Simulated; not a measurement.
**Preparing Li5SbO5 (C2/m) as a host crystal**

Aim: the runs on the perfect crystal Li5SbO5 (C2/m) that a defect calculation needs first.

Program: an electronic-structure code. Level of theory: plane-wave PAW DFT, PBEsol; single point of the host's primitive cell on a dense mesh; PAW set soft_1, in the first sound run; inputs show where later runs differ. Results are calculated unless marked as measured.

### 1. Set-up

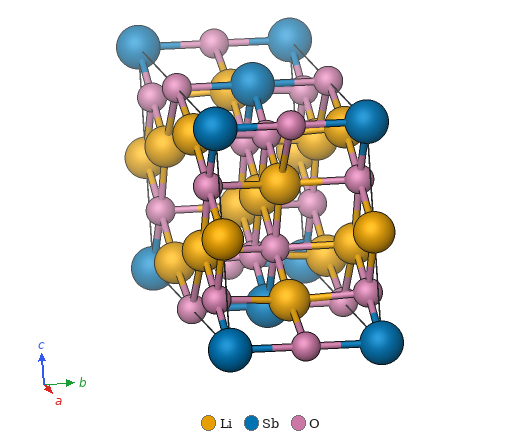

Start, viewed slightly off an axis; lithium orange, antimony blue, oxygen pink. This picture shows the conventional cell, with its axes. Some periodic images of atoms are drawn too.

### 2. Primitive cell on a dense mesh

A dense mesh gives the host's converged energy, against which the supercell's sampling is tested.

Contents of dense/input.yaml:

```yaml
crystal:
  lattice:
    - [4.8349416406, -2.0140318144, -0.0021629827]
    - [4.8349416406, 2.0140318144, -0.0021629827]
    - [-1.8804449259, 0.0, 5.4856215692]
  atoms:
    - { symbol: Li, position: [0.2883093673, 0.2883093673, 0.657103284] }
    - { symbol: Li, position: [0.0, 0.0, 0.5] }
    - { symbol: Li, position: [0.6885726082, 0.6885726082, 0.8600419085] }
    - { symbol: Li, position: [0.3114273918, 0.3114273918, 0.1399580915] }
    - { symbol: Li, position: [0.7116906327, 0.7116906327, 0.342896716] }
    - { symbol: Sb, position: [0.0, 0.0, 0.0] }
    - { symbol: O, position: [0.1450512739, 0.1450512739, 0.8258163859] }
    - { symbol: O, position: [0.5, 0.5, 0.0] }
    - { symbol: O, position: [0.842091507, 0.842091507, 0.6814640006] }
    - { symbol: O, position: [0.157908493, 0.157908493, 0.3185359994] }
    - { symbol: O, position: [0.8549487261, 0.8549487261, 0.1741836141] }
basis:
  ecutwfc: 420
  xc_grid: 2
hamiltonian:
  xc: pbesol
  pseudopotentials: { kind: paw, paw: { folder: soft_1 }, xc_functional: pbe }
kpoints:
  mp_grid: { grid: [8, 8, 5] }
scf:
  occupations: { method: fermi_dirac, width: 0.01 }
  max_iter: 80
```

Command:

```sh
dft run input.yaml --threads 4 --pin off --max-ram 15073MiB --backend cpu --events-out ev --progress --plain --runs-dir out
```

Numbers of over 12 decimals in the logs are rounded to 6 here.

Output:

```text
Engine: dft, aarch64-unknown-linux-gnu
Pseudopotentials: kind: paw
Pseudopotential: Li, paw, valence charge 3, recommended cutoff 420 eV (normal), soft_1/Li.paw
Pseudopotential: Sb, paw, valence charge 15, recommended cutoff 420 eV (normal), soft_1/Sb.paw
Pseudopotential: O, paw, valence charge 6, recommended cutoff 420 eV (normal), soft_1/O.paw
Functional definition: PBEsol
  exchange = pbesol_x
  correlation = pbesol_c
Crystal: 11 atoms, lattice volume = 106.819 Å³
Basis set: ecut = 420 eV, 2093 PW (Γ), exchange–correlation on 72×72×80 points (8 copies of the dense FFT grid, shifted against one another)
Bands: 41, of which v1, the nominal top of the filled ones, is band 30 counted from 1 (29 counted from 0)
Symmetry: 4 space group operations
Space group: C2/m (ITA 12), of the structure as read, at distance tolerance 4.7e-5 Å
k-points: 93 of 320
Non-local potential: Li, projectors of the file, l = 0: 3, l = 1: 2, l = 2: 1
Non-local potential: Sb, projectors of the file, l = 0: 2, l = 1: 2, l = 2: 2, l = 3: 1
Non-local potential: O, projectors of the file, l = 0: 2, l = 1: 2, l = 2: 1
PAW form: soft (Blöchl's): semilocal exchange-correlation on the pseudo side does not see the compensation charge
PAW frozen core: Sb, regenerated for the run's functional, and the local potential with it (the file was generated under x = pbe(κ = 0.804, μ = 0.219515), c = pbe(β = 0.066725))
PAW frozen core: O, regenerated for the run's functional, and the local potential with it (the file was generated under x = pbe(κ = 0.804, μ = 0.219515), c = pbe(β = 0.066725))
PAW one-centre angular grid: Li, 110 points (default); XC on 64 Gauss nodes
PAW one-centre angular grid: Sb, 590 points (default); XC on 64 Gauss nodes
PAW one-centre angular grid: O, 110 points (default); XC on 64 Gauss nodes
Initial density: superposition of atomic densities (chi_scale 0.1, normalization cell, long waves kept (reshape's long-wave potential 0.03 eV rms))
Initial wavefunctions: pseudopotential atomic-orbital guess
Functional: x = pbesol(κ = 0.804, μ = 0.123457), c = pbesol(β = 0.046)
SCF iter   1: F=—  HF=-10237.165112 eV  |F-HF|=—  |Δ(HF+E_count)|=         —  Δρ=7.00e-2  dr2=5.78e0  ethr=3.10e-3  ⟨swp⟩=6.9  Hψ=18005  notcnv=0  defer=46
preconditioner: auto → Resta (q_TF=auto, 2.478 Å⁻¹)  ε∞=3.2  [insulator: Δε(μ)=3.147 eV  Ē_g=15.294 eV  σ=0.010 eV  W_gap=1.00  n_scr=24 (ndim 8)  ℏωp=22.7 eV  f_vac=0.000  D(μ)=0.00/eV (n_scr^D=0)  ε∞_Penn≈3.2]
SCF iter   2: F=—  HF=-10236.125111 eV  |F-HF|=—  |Δ(HF+E_count)|=    1.04e0  Δρ=3.70e-2  dr2=1.78e0  ethr=3.10e-3  ⟨swp⟩=3.0  Hψ=7271  notcnv=0  defer=496
SCF iter   3: F=—  HF=-10235.719557 eV  |F-HF|=—  |Δ(HF+E_count)|=   4.06e-1  Δρ=4.69e-3  dr2=5.22e-2  ethr=2.96e-3  ⟨swp⟩=2.9  Hψ=5465  notcnv=0  defer=494
SCF iter   4: F=—  HF=-10235.721592 eV  |F-HF|=—  |Δ(HF+E_count)|=   2.04e-3  Δρ=1.56e-3  dr2=4.84e-3  ethr=8.70e-5  ⟨swp⟩=3.6  Hψ=6345  notcnv=0  defer=338
automatic band count: iteration 4 solves 39 bands in place of 41: the levels show a gap, and the empty bands left out lie too high to hold charge; the band table lists the bands solved (type scf.n_extra_bands for more)
SCF iter   5: F=—  HF=-10235.724844 eV  |F-HF|=—  |Δ(HF+E_count)|=   3.25e-3  Δρ=4.13e-4  dr2=2.49e-4  ethr=8.06e-6  ⟨swp⟩=3.0  Hψ=5367  notcnv=0  defer=245
automatic band count: iteration 5 solves 38 bands in place of 39: the levels show a gap, and the empty bands left out lie too high to hold charge; the band table lists the bands solved (type scf.n_extra_bands for more)
SCF iter   6: F=—  HF=-10235.725161 eV  |F-HF|=—  |Δ(HF+E_count)|=   3.18e-4  Δρ=1.34e-4  dr2=2.48e-5  ethr=4.15e-7  ⟨swp⟩=2.2  Hψ=6133  notcnv=0  defer=245
SCF iter   7: F=—  HF=-10235.725177 eV  |F-HF|=—  |Δ(HF+E_count)|=   1.55e-5  Δρ=2.93e-5  dr2=1.42e-6  ethr=4.13e-8  ⟨swp⟩=2.0  Hψ=5885  notcnv=0  defer=245
SCF iter   8: F=-10235.725178 eV  HF=-10235.725178 eV  |F-HF|=1.98e-8  |Δ(HF+E_count)|=   1.16e-6  Δρ=8.02e-6  dr2=7.47e-8  ethr=1.78e-10  ⟨swp⟩=1.7  Hψ=9715  notcnv=0
SCF 1 converged in 8 iterations: F = -10235.725178 eV  dr2 = 7.47e-8
  greatest PAW one-centre occupation: 1.000 electrons in one spin orbital (limit 2), on the Li atom at site 3 (counted from 0), in its partial waves of l = 0
SCF converged after 8 iterations
Free energy (F): -10235.725178 eV
Harris-Foulkes:  -10235.725178 eV  (|F-HF|=1.98e-8)
Internal energy: -10235.725178 eV  (E = F + TS)
E sigma→0 (E₀):  -10235.725178 eV
Fermi energy:    6.617682 eV
--- Per-component energies (eV) ---
  E_band       = -632.485202
  E_kinetic    = 1098.808394
  E_local      = -4528.476216  (includes V_loc(G=0)·N_el)
  E_nonlocal   = 563.505464
  E_hartree    = 1753.792026
  E_xc         = -500.008705
  E_vxc        = -607.919392  (∫ρ·V_xc dr)
  E_paw        = -5372.819105  (= ΣΔE_a)
  E_vpaw       = -665.990173  (= ΣTr[D̂ρ^β])
  E_aug_tail   = 0.005298  (compensation charges beyond the density's cutoff)
  E_ewald      = -3251.040629
  E_core_change = 0.508295  (= ΣΔE_core)
  E_smearing   = -0.000000  (= −TS)
  E_closure    = 0.000000  (closes the sum)
  Σ components = -10235.725178   (vs F -10235.725178, Δ=0.00e0)
```

Run time: 5 s. Hardware: 4 threads of Arm Neoverse V2, shared host; peak memory 0.6 GiB; 18 s of CPU time.

### 3. Self-consistent run

This step: plane-wave PAW DFT, PBEsol; single point of the defect-free supercell, a test of its k-points; PAW set soft_1.

System of this step: Li5SbO5 (C2/m). The cell holds 44 atoms: 20 Li, 4 Sb and 20 O. Its edges and angles: a = 7.061 Å, b = 9.525 Å, c = 10.475 Å, α = 41.0°, β = 91.5°, γ = 76.7°.

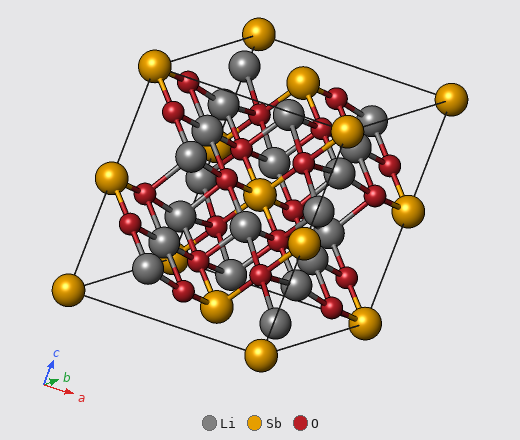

The cell of this step (lithium grey, antimony orange, oxygen red). Bonds to atoms that aren't drawn are left out. Some periodic images of atoms are drawn too.

Contents of pristine.sampling/input.yaml:

```yaml
crystal:
  lattice:
    - [-1.8804449259, 4.0280636289, 5.4856215692]
    - [7.7894383554, 0.0, 5.4812956039]
    - [9.6698832812, 4.0280636289, -0.0043259653]
  atoms:
    - { symbol: Li, position: [0.1843969583, 0.4727063257, 0.3156030417] }
    - { symbol: Li, position: [0.1843969583, 0.4727063257, 0.8156030417] }
    - { symbol: Li, position: [0.6843969583, 0.9727063257, 0.3156030417] }
    - { symbol: Li, position: [0.6843969583, 0.9727063257, 0.8156030417] }
    - { symbol: Li, position: [0.25, 0.25, 0.25] }
    - { symbol: Li, position: [0.25, 0.25, 0.75] }
    - { symbol: Li, position: [0.75, 0.75, 0.25] }
    - { symbol: Li, position: [0.75, 0.75, 0.75] }
    - { symbol: Li, position: [0.0857346502, 0.7743072584, 0.4142653498] }
    - { symbol: Li, position: [0.0857346502, 0.7743072584, 0.9142653498] }
    - { symbol: Li, position: [0.5857346502, 0.2743072584, 0.4142653498] }
    - { symbol: Li, position: [0.5857346502, 0.2743072584, 0.9142653498] }
    - { symbol: Li, position: [0.4142653498, 0.7256927416, 0.0857346502] }
    - { symbol: Li, position: [0.4142653498, 0.7256927416, 0.5857346502] }
    - { symbol: Li, position: [0.9142653498, 0.2256927416, 0.0857346502] }
    - { symbol: Li, position: [0.9142653498, 0.2256927416, 0.5857346502] }
    - { symbol: Li, position: [0.3156030417, 0.0272936743, 0.1843969583] }
    - { symbol: Li, position: [0.3156030417, 0.0272936743, 0.6843969583] }
    - { symbol: Li, position: [0.8156030417, 0.5272936743, 0.1843969583] }
    - { symbol: Li, position: [0.8156030417, 0.5272936743, 0.6843969583] }
    - { symbol: Sb, position: [0.0, 0.0, 0.0] }
    - { symbol: Sb, position: [0.0, 0.0, 0.5] }
    - { symbol: Sb, position: [0.5, 0.5, 0.0] }
    - { symbol: Sb, position: [0.5, 0.5, 0.5] }
    - { symbol: O, position: [0.340382556, 0.4854338299, 0.159617444] }
    - { symbol: O, position: [0.340382556, 0.4854338299, 0.659617444] }
    - { symbol: O, position: [0.840382556, 0.9854338299, 0.159617444] }
    - { symbol: O, position: [0.840382556, 0.9854338299, 0.659617444] }
    - { symbol: O, position: [0.25, 0.75, 0.25] }
    - { symbol: O, position: [0.25, 0.75, 0.75] }
    - { symbol: O, position: [0.75, 0.25, 0.25] }
    - { symbol: O, position: [0.75, 0.25, 0.75] }
    - { symbol: O, position: [0.4196862468, 0.2617777538, 0.0803137532] }
    - { symbol: O, position: [0.4196862468, 0.2617777538, 0.5803137532] }
    - { symbol: O, position: [0.9196862468, 0.7617777538, 0.0803137532] }
    - { symbol: O, position: [0.9196862468, 0.7617777538, 0.5803137532] }
    - { symbol: O, position: [0.0803137532, 0.2382222462, 0.4196862468] }
    - { symbol: O, position: [0.0803137532, 0.2382222462, 0.9196862468] }
    - { symbol: O, position: [0.5803137532, 0.7382222462, 0.4196862468] }
    - { symbol: O, position: [0.5803137532, 0.7382222462, 0.9196862468] }
    - { symbol: O, position: [0.159617444, 0.0145661701, 0.340382556] }
    - { symbol: O, position: [0.159617444, 0.0145661701, 0.840382556] }
    - { symbol: O, position: [0.659617444, 0.5145661701, 0.340382556] }
    - { symbol: O, position: [0.659617444, 0.5145661701, 0.840382556] }
basis:
  ecutwfc: 420
  xc_grid: 2
hamiltonian:
  xc: pbesol
  pseudopotentials: { kind: paw, paw: { folder: soft_1 }, xc_functional: pbe }
kpoints:
  mp_grid: { grid: [1, 1, 1], shift: [0.25, 0.25, 0.25] }
scf:
  occupations: { method: fermi_dirac, width: 0.01 }
  max_iter: 80
```

Output:

```text
[...]
Crystal: 44 atoms, lattice volume = 427.274 Å³
Basis set: ecut = 420 eV, 8367 PW (Γ), exchange–correlation on 96×128×144 points (8 copies of the dense FFT grid, shifted against one another)
Bands: 164, of which v1, the nominal top of the filled ones, is band 120 counted from 1 (119 counted from 0)
Symmetry: 8 space group operations
k-points: 1
[...]
SCF iter   1: F=—  HF=-40948.537987 eV  |F-HF|=—  |Δ(HF+E_count)|=         —  Δρ=7.00e-2  dr2=2.31e1  ethr=3.10e-3  ⟨swp⟩=6.0  Hψ=707  notcnv=0  defer=17
[...]
SCF iter   8: F=-40942.786305 eV  HF=-40942.786305 eV  |F-HF|=2.48e-8  |Δ(HF+E_count)|=   8.66e-6  Δρ=1.07e-5  dr2=4.26e-7  ethr=1.78e-10  ⟨swp⟩=2.0  Hψ=443  notcnv=0
SCF 1 converged in 8 iterations: F = -40942.786305 eV  dr2 = 4.26e-7
[...]
SCF converged after 8 iterations
Free energy (F): -40942.786305 eV
[...]
Internal energy: -40942.786305 eV  (E = F + TS)
E sigma→0 (E₀):  -40942.786305 eV
Fermi energy:    6.817548 eV
[...]
```

Wall time 1.7 s (4 threads); peak memory 0.75 GiB.

This step gave:

```yaml
energy_over_dense_mesh: 0.002600 eV/atom
```

(Part 1 of 3 ends here.)

[Logs are printed without paths, hosts, clocks, repeated set-up lines and the standing remarks that a program may print on its own settings, such as how far it seeks lower states.]

[Hosts, paths, dates, database ids (printed as entryN), source tags and the programs' standing remarks are cut or masked in the printed files.]

[Runs of the host that timed out are not shown.]

[For some hosts the program warned that the k-mesh of the response run may be too coarse for force constants and the static dielectric constant; such warnings are not always shown.]
